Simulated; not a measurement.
# CH₄FOSn radical: single points with varied inputs, part 2 of 2

Gaussian basis; the settings change from run to run.

## (7) SVWN5/def2-TZVPD

Set apart from the defaults: coordinates scaled by 1.25, a point charge of 1.00 e beside it.

The input, in.yaml:

```yaml
crystal:
  periodic: [false, false, false]
  atoms:
    - {symbol: C, position_ang: [0.447258, 1.303841, -0.992238]}
    - {symbol: Sn, position_ang: [-1.051469, -0.792143, -0.137320]}
    - {symbol: O, position_ang: [-0.806802, -0.769289, 2.311877]}
    - {symbol: F, position_ang: [0.204375, -2.783848, -0.730686]}
    - {symbol: H, position_ang: [0.405980, 2.245267, -0.009573]}
    - {symbol: H, position_ang: [-0.031536, 1.791531, -2.166735]}
    - {symbol: H, position_ang: [1.704656, 0.800344, -1.143733]}
    - {symbol: H, position_ang: [-0.757210, -1.867077, 2.798658]}
basis:
  gaussian: {orbitals: def2-TZVPD, point_charges: [{charge: 1.00, position_ang: [5.662, -0.813, 0.840]}]}
magnetization: {spin_polarized: true, initial_magnetization: 1}
hamiltonian: {xc: {name: SVWN5}}
output: {forces: true}
```

On the command line:

```sh
> dft run in.yaml --threads 4 --pin off --events-out ev --progress --plain --max-ram 10444MiB
```

Output, cut to the lines that bear on the results:

```text
Functional definition: SVWN5
  name "SVWN5"
  cite "Dirac, Proc. Camb. Phil. Soc. 26, 376 (1930) doi:10.1017/S0305004100016108"
  cite "Slater, Phys. Rev. 81, 385 (1951) doi:10.1103/PhysRev.81.385"
  cite "Vosko, Wilk & Nusair, Can. J. Phys. 58, 1200 (1980) doi:10.1139/p80-159"
[...]
1163 factors; their error is unknown
[...]
mean field -11644.44007945 eV, -427.9252800346 hartree, gradient 1.4e-5 eV, S^2 0.755917; 6 other end points of the search recorded, 0 dependent functions left out
[...]
reference -11644.44013720 eV, -427.9252821570 hartree; 25, 24 occupied and 184, 185 virtual orbitals, 1163 factors
Total energy: -11644.44013720 eV, -427.9252821570 hartree
Atom 0 at     0.447258     1.303841    -0.992238 Å, force     1.647012     1.957638    -0.609240 eV/Å
Atom 1 at    -1.051469    -0.792143    -0.137320 Å, force     2.473849    -1.467895     1.554698 eV/Å
Atom 2 at    -0.806802    -0.769289     2.311877 Å, force     0.013066    -4.433473    -0.423112 eV/Å
Atom 3 at     0.204375    -2.783848    -0.730686 Å, force    -1.396295     2.549531     0.737730 eV/Å
Atom 4 at     0.405980     2.245267    -0.009573 Å, force     0.053947    -2.992661    -2.991387 eV/Å
Atom 5 at    -0.031536     1.791531    -2.166735 Å, force     1.417743    -1.638723     3.670997 eV/Å
Atom 6 at     1.704656     0.800344    -1.143733 Å, force    -3.931704     1.469100     0.442046 eV/Å
Atom 7 at    -0.757210    -1.867077     2.798658 Å, force    -0.226038     4.613297    -2.383803 eV/Å
Dipole moment:    -0.686577     0.775682    -0.249914 e Å
```

Run time: 2 s. Hardware: 4 threads of Intel Xeon 6975P-C, shared host; peak memory 0.37 GiB.

Largest force 5.198 eV/Å, dipole 5.12 D, ⟨S²⟩ 0.756.

## (8) B3LYP5/def2-mTZVP

Set apart from the defaults: high accuracy.

The input, in.yaml:

```yaml
crystal:
  periodic: [false, false, false]
  atoms:
    - {symbol: C, position_ang: [0.357806, 1.043073, -0.793790]}
    - {symbol: Sn, position_ang: [-0.841175, -0.633714, -0.109856]}
    - {symbol: O, position_ang: [-0.645442, -0.615431, 1.849502]}
    - {symbol: F, position_ang: [0.163500, -2.227078, -0.584549]}
    - {symbol: H, position_ang: [0.324784, 1.796213, -0.007659]}
    - {symbol: H, position_ang: [-0.025229, 1.433225, -1.733388]}
    - {symbol: H, position_ang: [1.363725, 0.640275, -0.914986]}
    - {symbol: H, position_ang: [-0.605768, -1.493662, 2.238927]}
basis:
  gaussian: {orbitals: def2-mTZVP}
magnetization: {spin_polarized: true, initial_magnetization: 1}
hamiltonian: {xc: {name: B3LYP5}}
accuracy: high
```

Same command.

Output, cut to the lines that bear on the results:

```text
Functional definition: B3LYP5
  name "B3LYP5"
  cite "Stephens, Devlin, Chabalowski & Frisch, J. Phys. Chem. 98, 11623 (1994) doi:10.1021/j100096a001"
  cite "Becke, Phys. Rev. A 38, 3098 (1988) doi:10.1103/PhysRevA.38.3098"
  cite "Lee, Yang & Parr, Phys. Rev. B 37, 785 (1988) doi:10.1103/PhysRevB.37.785"
  cite "Vosko, Wilk & Nusair, Can. J. Phys. 58, 1200 (1980) doi:10.1139/p80-159"
[...]
2271 factors; integrals over basis functions are off by at most 3.9e-9 eV
[...]
mean field -11697.76531808 eV, -429.8849464095 hartree, gradient 7.6e-8 eV, S^2 0.754415; 0 other end points of the search recorded, 0 dependent functions left out
reference -11697.76536011 eV, -429.8849479540 hartree; 25, 24 occupied and 85, 86 virtual orbitals, 2271 factors
Total energy: -11697.76536011 eV, -429.8849479540 hartree
```

Wall time 3 s (4 threads of Intel Xeon 6975P-C, shared host); peak memory 0.63 GiB.

⟨S²⟩ 0.754.

## (9) wB97X-V/def2-TZVPP

This run has restricted open-shell orbitals.

Edit in.yaml of step 8 so:

```diff
@@ -12,5 +12,5 @@
 basis:
-  gaussian: {orbitals: def2-mTZVP}
-magnetization: {spin_polarized: true, initial_magnetization: 1}
-hamiltonian: {xc: {name: B3LYP5}}
-accuracy: high
+  gaussian: {orbitals: def2-TZVPP}
+magnetization: {spin_polarized: false, initial_magnetization: 1}
+hamiltonian: {xc: {name: wB97X-V}}
+output: {forces: true}
```

Same command.

Output, cut to the lines that bear on the results:

```text
Functional definition: wB97X-V
  name "wB97X-V"
  cite "Mardirossian & Head-Gordon, Phys. Chem. Chem. Phys. 16, 9904 (2014) doi:10.1039/C3CP54374A"
  cite "Becke, J. Chem. Phys. 107, 8554 (1997) doi:10.1063/1.475007"
  cite "Vydrov & Van Voorhis, J. Chem. Phys. 133, 244103 (2010) doi:10.1063/1.3521275"
[...]
      + integral(e_c_pw_opposite_spin*poly(b97_u_opposite, cos0, cos1)) + vv10(b, c)
1155 factors; their error is unknown
261 factors; integrals over basis functions are off by at most 7.9e-6 eV
[...]
mean field -11698.63538828 eV, -429.9169208996 hartree, gradient 4.3e-5 eV, S^2 0.750000; 0 other end points of the search recorded, 0 dependent functions left out
[...]
reference -11698.63538657 eV, -429.9169208367 hartree; 25, 24 occupied and 174, 175 virtual orbitals, 1155 factors
Total energy: -11698.63538657 eV, -429.9169208367 hartree
Atom 0 at     0.357806     1.043073    -0.793790 Å, force    -0.186483    -0.241465     0.085368 eV/Å
Atom 1 at    -0.841175    -0.633714    -0.109856 Å, force     0.170165     0.123197     0.043929 eV/Å
Atom 2 at    -0.645442    -0.615431     1.849502 Å, force    -0.016371    -0.058300    -0.108789 eV/Å
Atom 3 at     0.163500    -2.227078    -0.584549 Å, force    -0.034206     0.038435     0.007251 eV/Å
Atom 4 at     0.324784     1.796213    -0.007659 Å, force     0.024670     0.031816    -0.007080 eV/Å
Atom 5 at    -0.025229     1.433225    -1.733388 Å, force     0.021030     0.030830    -0.017672 eV/Å
Atom 6 at     1.363725     0.640275    -0.914986 Å, force     0.026360     0.033124    -0.009261 eV/Å
Atom 7 at    -0.605768    -1.493662     2.238927 Å, force    -0.005166     0.042362     0.006253 eV/Å
Dipole moment:    -0.239801     0.360025    -0.174491 e Å
```

It took 5.5 s on 4 threads of Intel Xeon 6975P-C, shared host; peak memory 0.73 GiB.

Largest force 0.317 eV/Å, dipole 2.24 D.

## (10) wB97X-V/def2-SVP

This run has atoms shaken by 0.03 Å.

The input, in.yaml:

```yaml
crystal:
  periodic: [false, false, false]
  atoms:
    - {symbol: C, position_ang: [0.321922, 1.013897, -0.822259]}
    - {symbol: Sn, position_ang: [-0.872547, -0.647479, -0.086766]}
    - {symbol: O, position_ang: [-0.746191, -0.571022, 1.865892]}
    - {symbol: F, position_ang: [0.167218, -2.201671, -0.627479]}
    - {symbol: H, position_ang: [0.338462, 1.787567, 0.002801]}
    - {symbol: H, position_ang: [-0.059323, 1.426804, -1.735910]}
    - {symbol: H, position_ang: [1.372256, 0.689589, -0.953001]}
    - {symbol: H, position_ang: [-0.581740, -1.432605, 2.270100]}
basis:
  gaussian: {orbitals: def2-SVP}
magnetization: {spin_polarized: true, initial_magnetization: 1}
hamiltonian: {xc: {name: wB97X-V}}
output: {forces: true}
```

Same command.

Output, cut to the lines that bear on the results:

```text
Functional definition: wB97X-V
  name "wB97X-V"
  cite "Mardirossian & Head-Gordon, Phys. Chem. Chem. Phys. 16, 9904 (2014) doi:10.1039/C3CP54374A"
  cite "Becke, J. Chem. Phys. 107, 8554 (1997) doi:10.1063/1.475007"
  cite "Vydrov & Van Voorhis, J. Chem. Phys. 133, 244103 (2010) doi:10.1063/1.3521275"
[...]
      + integral(e_c_pw_opposite_spin*poly(b97_u_opposite, cos0, cos1)) + vv10(b, c)
952 factors; integrals over basis functions are off by at most 1.1e-3 eV
237 factors; integrals over basis functions are off by at most 8.8e-6 eV
[...]
mean field -11690.67357795 eV, -429.6243297666 hartree, gradient 2.9e-5 eV, S^2 0.756673; 0 other end points of the search recorded, 0 dependent functions left out
[...]
reference -11690.67357649 eV, -429.6243297127 hartree; 25, 24 occupied and 63, 64 virtual orbitals, 952 factors
Total energy: -11690.67357649 eV, -429.6243297127 hartree
Atom 0 at     0.321922     1.013897    -0.822259 Å, force     0.731069     0.478138     1.688793 eV/Å
Atom 1 at    -0.872547    -0.647479    -0.086766 Å, force    -0.044188     0.278819    -0.860896 eV/Å
Atom 2 at    -0.746191    -0.571022     1.865892 Å, force     0.159564    -0.069260     0.533921 eV/Å
Atom 3 at     0.167218    -2.201671    -0.627479 Å, force     0.075574    -0.214272     0.123239 eV/Å
Atom 4 at     0.338462     1.787567     0.002801 Å, force    -0.227149    -0.550341    -0.725984 eV/Å
Atom 5 at    -0.059323     1.426804    -1.735910 Å, force    -0.394377     0.379695    -0.781874 eV/Å
Atom 6 at     1.372256     0.689589    -0.953001 Å, force    -0.273842    -0.256349    -0.085454 eV/Å
Atom 7 at    -0.581740    -1.432605     2.270100 Å, force    -0.026649    -0.046429     0.108256 eV/Å
Dipole moment:    -0.192984     0.279836    -0.085623 e Å
```

Wall time 3 s (4 threads of Intel Xeon 6975P-C, shared host); peak memory 0.38 GiB.

Largest force 1.901 eV/Å, dipole 1.68 D, ⟨S²⟩ 0.757.

## (11) The runs in one table

| level | charge | multiplicity | geometry | functions | energy (eV) | time |
| --- | --- | --- | --- | --- | --- | --- |
| BLYP/x2c-TZVPPall | 0 | 2 | relaxed | 209 | -173953.950 | 2.4 s |
| wB97M-V/STO-3G | 0 | 4 | relaxed | 46 | -168102.897 | 5 s |
| CAM-B3LYP/STO-3G | 1 | 1 | relaxed, point charge | 46 | -168103.956 | 0.55 s |
| BHLYP/def2-SVPD | 0 | 2 | relaxed | 130 | -11689.561 | 2.2 s |
| B2GP-PLYP/x2c-TZVPPall | 0 | 2 | relaxed | 209 | -173917.344 | 5.5 s |
| SVWN5/def2-TZVPD | 0 | 2 | scaled, point charge | 209 | -11644.440 | 2 s |
| B3LYP5/def2-mTZVP | 0 | 2 | relaxed | 110 | -11697.765 | 3 s |
| wB97X-V/def2-TZVPP | 0 | 2 | relaxed | 199 | -11698.635 | 5.5 s |
| wB97X-V/def2-SVP | 0 | 2 | shaken | 88 | -11690.674 | 3 s |

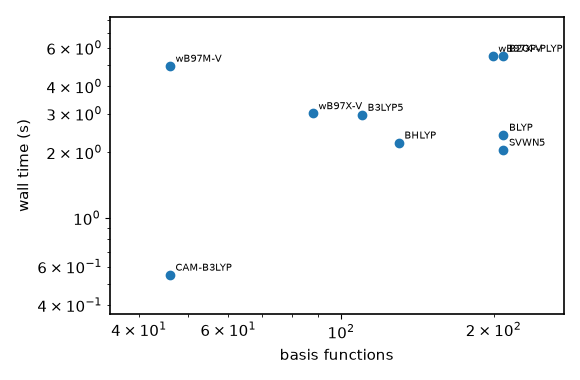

Wall time against the number of basis functions (shared host).

## (12) What came out

What follows sums up all 2 parts.

| quantity | value |
| --- | --- |
| runs | 9 |
| quickest | CAM-B3LYP/STO-3G, 0.55 s |
| slowest | B2GP-PLYP/x2c-TZVPPall, 5.5 s |
| spread of total energies, same state and geometry | 162264.4 eV |
| dipole, same state and geometry | 2.01 to 2.57 D |

Run time spans a factor of 10, from CAM-B3LYP/STO-3G to B2GP-PLYP/x2c-TZVPPall. The jobs differ in tasks and options as well as level. Total energies at one charge and spin differ by 162264 eV between levels, so only differences within one level mean anything. Some of these runs are scalar-relativistic and others not, which shifts the totals of all-electron atoms past neon by several eV an atom and more; core potentials, where a basis has them, take the core out of the total altogether. At the PBE0-D4/def2-TZVP geometry and in the same state, the sound runs without point charges leave forces up to 1.25 eV/Å (BLYP/x2c-TZVPPall), against 1.9 eV/Å where the atoms were moved. At that geometry and state the dipole changes by 28 % between the lowest and highest value.
